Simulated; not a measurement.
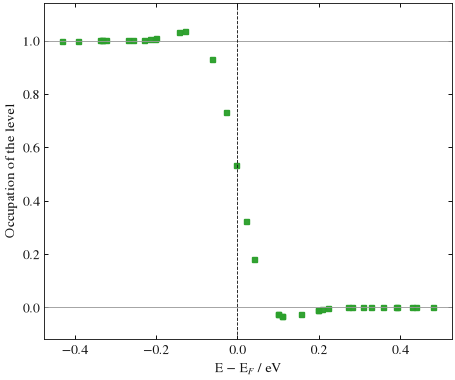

Occupations of the one-electron levels of the k mesh against their energy, from a run on NiS, space group P6_3/mmc (No. 194), 4 atoms in the cell, with the program.

Name the smearing function and its width.

Methfessel-Paxton smearing with a width of 0.1 eV. The occupations overshoot on both sides, up to 1.035 below the Fermi level and down to −0.033 above it; for the first-order scheme these extremes (±0.035) lie 1.22 widths, here 0.12 eV, from the Fermi level.

Run time: the run behind this (4 atoms in its input) took 90 s on one thread of Arm Neoverse V2. The host was shared, and the program was a development build.
